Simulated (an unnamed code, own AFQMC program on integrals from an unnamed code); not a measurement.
**TiO (singlet): AFQMC on the coupled-cluster ladder at distance Ti1–O2 = 3.564 Å, def2-SVP**

Aim: compute TiO (singlet) with auxiliary-field quantum Monte Carlo on the same integrals as coupled cluster, and set the energies side by side.

The runs use the unnamed code, Gaussian basis, and an in-house AFQMC program on its integrals; all values are calculated; def2-SVP, frozen cores.

The runs, in order: PBE (unrestricted); PBE0 (unrestricted); B3LYP (unrestricted); B2PLYP (unrestricted); CCSD(T) on RHF; CCSDT(Q) on RHF; Phaseless AFQMC, single-determinant trial on RHF; UHF; CCSD(T) on UHF; CCSDT(Q) on UHF; Phaseless AFQMC, CISD trial on UHF; Phaseless AFQMC, single-determinant trial on UHF.

15 further runs of the same task are left out: 15 that didn't finish.

### 1 The system

The geometry derives from a PBE0/def2-TZVP stationary point (not a proven minimum). One bond is set to the value named and the two fragments are kept rigid.

2 atoms, charge 0, spin multiplicity 1.

Atoms are counted from 1 here; the program's logs count them from 0.

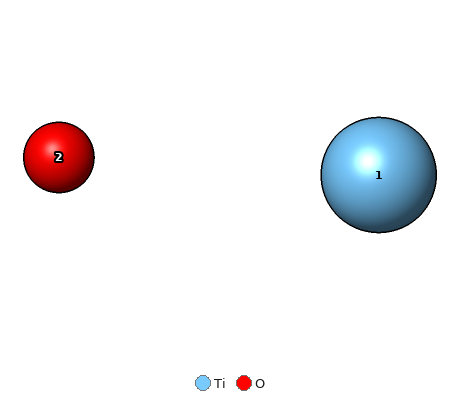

The structure; titanium blue, oxygen red; atoms are numbered from 1 in the order of the file.

### 2 PBE (unrestricted)

File in.yaml:

```yaml
crystal:
  periodic: [false, false, false]
  atoms:
    - {symbol: Ti, position_ang: [0.000000, 0.000000, 0.000000]}
    - {symbol: O, position_ang: [0.000000, 0.000000, 3.564000]}
basis:
  gaussian: {orbitals: def2-SVP}
magnetization: {spin_polarized: true, initial_magnetization: 0}
hamiltonian: {xc: {name: PBE}}
output: {orbitals: {seedname: orbitals}}
```

Command:

```console
dft run in.yaml --threads 1 --pin off --events-out ev --progress --plain --max-ram 1382MiB
```

What it wrote (excerpt; [...] marks lines left out):

```text
Functional definition: PBE
  name "PBE"
  cite "Perdew, Burke & Ernzerhof, Phys. Rev. Lett. 77, 3865 (1996) doi:10.1103/PhysRevLett.77.3865"
  parent pbe
[...]
523 factors; their error is unknown
[...]
mean field -25141.38371259 eV, -923.9288099956 hartree, gradient 1.8e-6 eV, S^2 2.230602; 21 other end points of the search recorded, 0 dependent functions left out
reference -25141.38376494 eV, -923.9288119196 hartree; 15, 15 occupied and 30, 30 virtual orbitals, 523 factors
Total energy: -25141.38376494 eV, -923.9288119196 hartree
```

Run time: 2.2 min. Hardware: 1 thread of Arm Neoverse V1, shared host.

From the report: ⟨S²⟩ of the determinant 2.231 (pure singlet: 0.00). The determinant is far from a pure spin state, so its energy mixes those of several spin states (harmless only where they are near-degenerate, as at dissociation).

### 3 PBE0 (unrestricted)

Edit in.yaml of step 2 so:

```diff
@@ -8,3 +8,3 @@
 magnetization: {spin_polarized: true, initial_magnetization: 0}
-hamiltonian: {xc: {name: PBE}}
+hamiltonian: {xc: {name: PBE0}}
 output: {orbitals: {seedname: orbitals}}
```

The command is unchanged.

What it wrote (excerpt; [...] marks lines left out):

```text
Functional definition: PBE0
  name "PBE0"
  cite "Adamo & Barone, J. Chem. Phys. 110, 6158 (1999) doi:10.1063/1.478522"
  cite "Perdew, Burke & Ernzerhof, Phys. Rev. Lett. 77, 3865 (1996) doi:10.1103/PhysRevLett.77.3865"
  parent pbe
[...]
479 factors; integrals over basis functions are off by at most 3.7e-4 eV
[...]
mean field -25142.44315929 eV, -923.9677439438 hartree, gradient 1.3e-6 eV, S^2 2.096739; 15 other end points of the search recorded, 0 dependent functions left out
reference -25142.44319664 eV, -923.9677453164 hartree; 15, 15 occupied and 30, 30 virtual orbitals, 479 factors
Total energy: -25142.44319664 eV, -923.9677453164 hartree
```

It took 2.1 min on 1 thread of Arm Neoverse V1, shared host.

From the report: ⟨S²⟩ of the determinant 2.097 (pure singlet: 0.00). The determinant is far from a pure spin state, so its energy mixes those of several spin states (harmless only where they are near-degenerate, as at dissociation).

### 4 B3LYP (unrestricted)

Edit in.yaml of step 3 so:

```diff
@@ -8,3 +8,2 @@
 magnetization: {spin_polarized: true, initial_magnetization: 0}
-hamiltonian: {xc: {name: PBE0}}
-output: {orbitals: {seedname: orbitals}}
+hamiltonian: {xc: {name: B3LYP}}
```

Same command.

What it wrote (excerpt; [...] marks lines left out):

```text
Functional definition: B3LYP
  name "B3LYP"
  cite "Stephens, Devlin, Chabalowski & Frisch, J. Phys. Chem. 98, 11623 (1994) doi:10.1021/j100096a001"
  cite "Becke, Phys. Rev. A 38, 3098 (1988) doi:10.1103/PhysRevA.38.3098"
  cite "Lee, Yang & Parr, Phys. Rev. B 37, 785 (1988) doi:10.1103/PhysRevB.37.785"
  cite "Vosko, Wilk & Nusair, Can. J. Phys. 58, 1200 (1980) doi:10.1139/p80-159"
[...]
479 factors; integrals over basis functions are off by at most 3.7e-4 eV
[...]
mean field -25150.63619238 eV, -924.2688323565 hartree, gradient 4.4e-6 eV, S^2 2.102588; 14 other end points of the search recorded, 0 dependent functions left out
reference -25150.63639788 eV, -924.2688399085 hartree; 15, 15 occupied and 30, 30 virtual orbitals, 479 factors
Total energy: -25150.63639788 eV, -924.2688399085 hartree
```

Wall time 1.7 min (1 thread of Arm Neoverse V1, shared host).

From the report: ⟨S²⟩ of the determinant 2.103 (pure singlet: 0.00). The determinant is far from a pure spin state, so its energy mixes those of several spin states (harmless only where they are near-degenerate, as at dissociation).

### 5 B2PLYP (unrestricted)

Edit in.yaml of step 4 so:

```diff
@@ -8,2 +8,3 @@
 magnetization: {spin_polarized: true, initial_magnetization: 0}
-hamiltonian: {xc: {name: B3LYP}}
+hamiltonian: {xc: {name: B2PLYP}}
+correlation: {electrons: outside_noble_gas}
```

Same command.

What it wrote (excerpt; [...] marks lines left out):

```text
Functional definition: B2PLYP
  name "B2PLYP"
  cite "Grimme, J. Chem. Phys. 124, 034108 (2006) doi:10.1063/1.2148954"
  cite "Becke, Phys. Rev. A 38, 3098 (1988) doi:10.1103/PhysRevA.38.3098"
  cite "Lee, Yang & Parr, Phys. Rev. B 37, 785 (1988) doi:10.1103/PhysRevB.37.785"
[...]
479 factors; integrals over basis functions are off by at most 3.7e-4 eV
[...]
mean field -25140.52817422 eV, -923.8973695405 hartree, gradient 1.2e-10 eV, S^2 2.019386; 23 other end points of the search recorded, 0 dependent functions left out
10 core orbitals not correlated: weight in the atoms' cores, before any rotation towards them, 1.000 or more for the frozen orbitals, at most 0.000 for the correlated occupied ones
reference -25140.52830438 eV, -923.8973743240 hartree; 5, 5 occupied and 30, 30 virtual orbitals, 479 factors
second order -4.46746005 eV of doubles, -0.00000000 eV of singles
Total energy: -25141.73451860 eV, -923.9417018787 hartree
```

Run time: 4.7 min. Hardware: 1 thread of Arm Neoverse V1, shared host.

From the report: ⟨S²⟩ of the determinant 2.019 (pure singlet: 0.00). The determinant is far from a pure spin state, so its energy mixes those of several spin states (harmless only where they are near-degenerate, as at dissociation).

### 6 CCSD(T) on RHF

File in.yaml:

```yaml
crystal:
  periodic: [false, false, false]
  atoms:
    - {symbol: Ti, position_ang: [0.000000, 0.000000, 0.000000]}
    - {symbol: O, position_ang: [0.000000, 0.000000, 3.564000]}
basis:
  gaussian: {orbitals: def2-SVP}
magnetization: {spin_polarized: false}
correlation: {method: ccsd_t, electrons: outside_noble_gas, hamiltonian_folder: ham}
```

Same command.

What it wrote (excerpt; [...] marks lines left out):

```text
Functional definition: HF
  name "HF"
  cite "Fock, Z. Phys. 61, 126 (1930) doi:10.1007/BF01340294"
  parent pbe
[...]
479 factors; integrals over basis functions are off by at most 3.7e-4 eV
[...]
mean field -25110.57678431 eV, -922.7966762631 hartree, gradient 4.2e-9 eV, S^2 0.000000; 29 other end points of the search recorded, 0 dependent functions left out; unrestricted orbitals would lower it
[...]
determinant -25110.57678431 eV, -922.7966762631 hartree, with singles and doubles -25116.57676226 eV, -923.0171713858 hartree
determinant -25110.57389356 eV, -922.7965700300 hartree, with singles and doubles -25116.49458491 eV, -923.0141514238 hartree
determinant -25110.55079622 eV, -922.7957212183 hartree, with singles and doubles -25116.45351167 eV, -923.0126420103 hartree
determinant -25110.54639642 eV, -922.7955595289 hartree, with singles and doubles -25116.48724558 eV, -923.0138817086 hartree
[...]
determinant -25110.34657546 eV, -922.7882162440 hartree, with singles and doubles -25116.50777562 eV, -923.0146361736 hartree
determinant -25110.32903322 eV, -922.7875715783 hartree, with no singles and doubles
unrestricted determinant -25116.26007669 eV, -923.0055334056 hartree, S^2 2.0372
10 core orbitals not correlated: weight in the atoms' cores, before any rotation towards them, 1.000 or more for the frozen orbitals, at most 0.000 for the correlated occupied ones
reference -25110.57678431 eV, -922.7966762631 hartree; 5, 5 occupied and 30, 30 virtual orbitals, 479 factors
second order -4.50838061 eV of doubles, -0.00000000 eV of singles
cycle   1  -6.38038664 eV  change    8.8e-7 eV  update   8.8e-6
[...]
cycle  10  -6.38034025 eV  change    8.2e-7 eV  update   8.5e-7
perturbative correction -0.45092929 eV, -0.0165713459 hartree
WARN: in the space of 9 natural orbitals, full CI finds another state of this spin 2.977 eV below this run's state, or below the method's energy where it doesn't find this run's state
Total energy: -25117.40805385 eV, -923.0477207882 hartree
```

Run time: 47 s. Hardware: 1 thread of Arm Neoverse V1, shared host.

From the report: correlation -6.8313 eV; T1 0.073; largest double amplitude 0.42. The report marks this result as in doubt.

This run also writes the integrals to the folder ham.

### 7 CCSDT(Q) on RHF

Edit in.yaml of step 6 so:

```diff
@@ -8,2 +8,2 @@
 magnetization: {spin_polarized: false}
-correlation: {method: ccsd_t, electrons: outside_noble_gas, hamiltonian_folder: ham}
+correlation: {method: ccsdt_q, electrons: outside_noble_gas}
```

Launched as before.

What it wrote:

```text
Functional definition: HF
  name "HF"
  cite "Fock, Z. Phys. 61, 126 (1930) doi:10.1007/BF01340294"
  parent pbe
  exchange = exact_x
  correlation = 0
777 factors; integrals over basis functions are off by at most 2.0e-7 eV
mean field evaluation 1: about -25070.4586 eV, gradient 7.2e1 eV
mean field evaluation 2: about -25070.4627 eV, gradient 7.2e1 eV
mean field evaluation 4: about -24825.4297 eV, gradient 1.8e2 eV
mean field evaluation 8: about -25109.7733 eV, gradient 1.1e1 eV
mean field evaluation 16: about -25110.5727 eV, gradient 1.2e-1 eV
mean field evaluation 32: about -24862.1252 eV, gradient 1.6e2 eV
mean field evaluation 64: about -25110.3819 eV, gradient 9.4e-3 eV
mean field evaluation 96: about -25110.3819 eV, gradient 2.9e-6 eV
mean field evaluation 128: about -25110.5768 eV, gradient 1.0e-2 eV
mean field evaluation 160: about -25110.3499 eV, gradient 3.6e0 eV
mean field evaluation 192: about -25110.5766 eV, gradient 4.2e-2 eV
mean field evaluation 224: about -25110.3826 eV, gradient 4.8e-2 eV
mean field evaluation 256: about -25110.3850 eV, gradient 1.6e-2 eV
mean field evaluation 288: about -25110.4086 eV, gradient 8.5e0 eV
mean field evaluation 320: about -25110.5706 eV, gradient 7.4e-1 eV
mean field evaluation 352: about -25110.3808 eV, gradient 3.5e-1 eV
mean field evaluation 384: about -25110.5720 eV, gradient 1.7e-1 eV
mean field evaluation 416: about -25105.2604 eV, gradient 1.1e1 eV
mean field evaluation 448: about -25110.5767 eV, gradient 1.6e-1 eV
mean field evaluation 480: about -25110.5468 eV, gradient 3.2e-1 eV
mean field evaluation 512: about -25110.5435 eV, gradient 4.3e-1 eV
mean field evaluation 544: about -25110.3818 eV, gradient 5.0e-2 eV
mean field evaluation 576: about -25104.1530 eV, gradient 8.9e0 eV
mean field evaluation 608: about -25092.5579 eV, gradient 2.0e1 eV
mean field evaluation 640: about -25099.8795 eV, gradient 4.8e0 eV
mean field evaluation 672: about -25110.3789 eV, gradient 6.2e-2 eV
mean field evaluation 704: about -25110.3350 eV, gradient 4.1e0 eV
mean field evaluation 736: about -25110.3891 eV, gradient 1.4e-1 eV
mean field evaluation 768: about -25110.3319 eV, gradient 7.9e-2 eV
mean field evaluation 800: about -25110.5464 eV, gradient 1.7e-3 eV
mean field evaluation 832: about -25110.5508 eV, gradient 1.2e-2 eV
mean field evaluation 864: about -25104.8005 eV, gradient 5.0e0 eV
mean field evaluation 896: about -25104.2345 eV, gradient 8.9e-3 eV
mean field evaluation 928: about -25104.2345 eV, gradient 9.8e-3 eV
mean field evaluation 960: about -25104.2342 eV, gradient 8.7e-2 eV
mean field evaluation 992: about -25103.3830 eV, gradient 1.6e-1 eV
mean field evaluation 1024: about -25110.5427 eV, gradient 1.0e0 eV
mean field evaluation 1056: about -25110.5095 eV, gradient 2.4e0 eV
mean field evaluation 1088: about -25110.3291 eV, gradient 4.5e-3 eV
mean field evaluation 1120: about -25110.5508 eV, gradient 1.6e-2 eV
mean field evaluation 1152: about -25110.3265 eV, gradient 3.9e-1 eV
mean field evaluation 1184: about -25110.3819 eV, gradient 7.6e-3 eV
mean field evaluation 1216: about -25104.2337 eV, gradient 2.1e-1 eV
mean field evaluation 1248: about -25103.4021 eV, gradient 6.4e0 eV
mean field evaluation 1280: about -25110.3819 eV, gradient 5.7e-3 eV
mean field evaluation 1312: about -25110.3497 eV, gradient 2.4e-2 eV
mean field evaluation 1344: about -25110.3899 eV, gradient 2.3e-2 eV
mean field evaluation 1376: about -25110.5288 eV, gradient 6.9e-3 eV
mean field evaluation 1408: about -25102.6056 eV, gradient 8.2e-1 eV
mean field evaluation 1440: about -25110.3077 eV, gradient 2.6e0 eV
mean field evaluation 1472: about -25110.5288 eV, gradient 1.7e-3 eV
mean field evaluation 1504: about -25110.3456 eV, gradient 2.5e-1 eV
mean field evaluation 1536: about -25110.5728 eV, gradient 4.1e-2 eV
mean field -25110.57679246 eV, -922.7966765626 hartree, gradient 1.8e-6 eV, S^2 0.000000; 30 other end points of the search recorded, 0 dependent functions left out; unrestricted orbitals would lower it
[... 24 lines left out ...]
determinant -25110.57679246 eV, -922.7966765626 hartree, with singles and doubles -25116.57686250 eV, -923.0171750695 hartree
determinant -25110.57391804 eV, -922.7965709296 hartree, with singles and doubles -25116.49469600 eV, -923.0141555065 hartree
determinant -25110.55082415 eV, -922.7957222448 hartree, with singles and doubles -25116.45362686 eV, -923.0126462433 hartree
determinant -25110.54641525 eV, -922.7955602208 hartree, with singles and doubles -25116.48735171 eV, -923.0138856088 hartree
determinant -25110.52880752 eV, -922.7949131487 hartree, with singles and doubles -25116.46304645 eV, -923.0129924070 hartree
determinant -25110.39940636 eV, -922.7901577435 hartree, with singles and doubles -25116.30738885 eV, -923.0072720957 hartree
determinant -25110.38992409 eV, -922.7898092768 hartree, with singles and doubles -25116.33855291 eV, -923.0084173537 hartree
determinant -25110.38186814 eV, -922.7895132259 hartree, with singles and doubles -25116.30475073 eV, -923.0071751464 hartree
determinant -25110.34948298 eV, -922.7883230931 hartree, with singles and doubles -25116.25971821 eV, -923.0055202320 hartree
determinant -25110.34659231 eV, -922.7882168632 hartree, with singles and doubles -25116.25794156 eV, -923.0054549413 hartree
determinant -25110.32907414 eV, -922.7875730823 hartree, with singles and doubles -25116.25706169 eV, -923.0054226067 hartree
determinant -25110.57679246 eV, -922.7966765626 hartree, with singles and doubles -25116.95724279 eV, -923.0311537875 hartree
determinant -25110.57391804 eV, -922.7965709296 hartree, with no singles and doubles
determinant -25110.55082415 eV, -922.7957222448 hartree, with singles and doubles -25116.82446494 eV, -923.0262742914 hartree
determinant -25110.54641525 eV, -922.7955602208 hartree, with singles and doubles -25116.89788450 eV, -923.0289724104 hartree
determinant -25110.52880752 eV, -922.7949131487 hartree, with no singles and doubles
determinant -25110.39940636 eV, -922.7901577435 hartree, with singles and doubles -25116.62920873 eV, -923.0190987582 hartree
determinant -25110.38992409 eV, -922.7898092768 hartree, with singles and doubles -25116.62720300 eV, -923.0190250488 hartree
determinant -25110.38186814 eV, -922.7895132259 hartree, with no singles and doubles
determinant -25110.34948298 eV, -922.7883230931 hartree, with no singles and doubles
determinant -25110.34659231 eV, -922.7882168632 hartree, with singles and doubles -25116.50793303 eV, -923.0146419581 hartree
determinant -25110.32907414 eV, -922.7875730823 hartree, with singles and doubles -25116.48825654 eV, -923.0139188608 hartree
unrestricted determinant -25116.26009586 eV, -923.0055341102 hartree, S^2 2.0372
10 core orbitals not correlated: weight in the atoms' cores, before any rotation towards them, 1.000 or more for the frozen orbitals, at most 0.000 for the correlated occupied ones
[... 1 line left out ...]
second order -4.50850329 eV of doubles, -0.00000000 eV of singles
[... 327 lines left out ...]
the amplitudes didn't converge, or were refused; trying again from the screening CCSD amplitudes
[... 331 lines left out ...]
Error: not converged in 300 cycles: update norm 7.368e-3, energy change -6.891e-7 eV, smallest ratio of the change in the update to the step in singles and doubles: 2.1e-2
```

Run time: 2.6 min. Hardware: 1 thread of Arm Neoverse V1, shared host.

The run did not converge; it gives no energy for the table.

### 8 Phaseless AFQMC, single-determinant trial on RHF

It reads the integrals that the CCSD(T) run on this determinant wrote.

Command:

```console
afqmc ham --method phaseless --trial hf --walkers 120 --populations 1 --least-time 40 --time-step 0.005 --steps-per-block 20 --equilibration-blocks 160 --max-blocks 600 --target-error 0.00228 --factor-cut 1e-05 --seed 7390 --taylor-order 6
```

What it wrote:

```text
orbitals 35  electrons 5 5  factors 256 of 479
reference energy -922.79667626 Eh
CCSD correlation -0.23447244 Eh in 109 cycles, weight of the determinant in the CISD state 0.4724
energy of the start -922.796676 Eh
 block  time / (1/Eh)  mean weight  energy / Eh
     1     0.100  1.0011  -922.842604
     2     0.200  1.0001  -922.874294
     3     0.300  1.0025  -922.891889
     4     0.400  1.0007  -922.905977
     5     0.500  1.0012  -922.918551
     6     0.600  1.0010  -922.940819
     7     0.700  1.0022  -922.943538
     8     0.800  1.0005  -922.963499
     9     0.900  1.0011  -922.986201
    10     1.000  1.0001  -922.989623
    20     2.000  1.0004  -922.969542
    39     3.900  1.0002  -923.017374
    58     5.800  0.9990  -923.027903
    77     7.700  1.0001  -923.007083
    96     9.600  0.9984  -922.991209
   115    11.500  1.0008  -923.030026
   134    13.400  0.9987  -923.027266
   153    15.300  0.9997  -923.040603
   172    17.200  0.9994  -923.076973
   191    19.100  0.9987  -923.015294
   210    21.000  0.9996  -923.094442
   229    22.900  1.0007  -923.028002
   248    24.800  1.0010  -923.057934
   267    26.700  0.9983  -923.035876
   286    28.600  1.0007  -923.024479
   305    30.500  1.0008  -923.059321
   324    32.400  0.9981  -923.057407
   343    34.300  1.0002  -923.048234
   362    36.200  0.9999  -923.039191
   381    38.100  1.0031  -923.047874
   400    40.000  1.0027  -923.073805
   419    41.900  0.9979  -923.049425
   438    43.800  0.9986  -923.034094
   457    45.700  0.9980  -923.021238
   476    47.600  1.0011  -923.022732
   495    49.500  0.9996  -923.033306
   514    51.400  1.0017  -923.059897
   533    53.300  0.9976  -923.027957
   552    55.200  1.0015  -923.124627
   571    57.100  0.9999  -923.032225
   590    59.000  1.0002  -923.033855
   609    60.900  1.0021  -923.119906
   628    62.800  0.9990  -923.038239
   647    64.700  0.9972  -923.124147
   666    66.600  1.0010  -923.107267
   685    68.500  0.9972  -923.014784
   704    70.400  0.9955  -923.060281
   723    72.300  1.0031  -923.076821
   742    74.200  1.0013  -923.061224
blocks merged  error / Eh  count
     1  0.001336  600
     2  0.001608  300
     4  0.001916  150
     8  0.002226  75
    16  0.002738  37
    32  0.002587  18
    64  0.002302  9
energy -923.057954 +/- 0.002738 Eh
```

Energy -25117.6865 ± 0.0745 eV. Caveats: constraint bias not in the error; lower state.

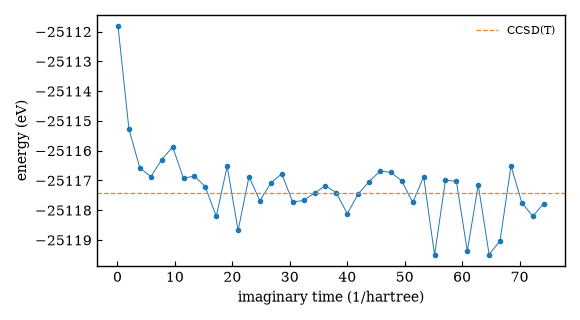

Block energies along the walk.

### 9 UHF

File in.yaml:

```yaml
crystal:
  periodic: [false, false, false]
  atoms:
    - {symbol: Ti, position_ang: [0.000000, 0.000000, 0.000000]}
    - {symbol: O, position_ang: [0.000000, 0.000000, 3.564000]}
basis:
  gaussian: {orbitals: def2-SVP}
magnetization: {spin_polarized: true, initial_magnetization: 0}
hamiltonian: {xc: hf}
output: {orbitals: {seedname: orbitals}}
```

Command:

```console
dft run in.yaml --threads 1 --pin off --events-out ev --progress --plain --max-ram 1382MiB
```

What it wrote (excerpt; [...] marks lines left out):

```text
Functional definition: HF
  name "HF"
  cite "Fock, Z. Phys. 61, 126 (1930) doi:10.1007/BF01340294"
  parent pbe
[...]
479 factors; integrals over basis functions are off by at most 3.7e-4 eV
[...]
mean field -25116.26007667 eV, -923.0055334050 hartree, gradient 2.9e-6 eV, S^2 2.037242; 20 other end points of the search recorded, 0 dependent functions left out
reference -25116.26007667 eV, -923.0055334050 hartree; 15, 15 occupied and 30, 30 virtual orbitals, 479 factors
Total energy: -25116.26007667 eV, -923.0055334050 hartree
```

It took 16 s on 1 thread of Arm Neoverse V1, shared host.

From the report: ⟨S²⟩ of the determinant 2.037 (pure singlet: 0.00). The determinant is far from a pure spin state, so its energy mixes those of several spin states (harmless only where they are near-degenerate, as at dissociation).

[end of part 1 of 2]
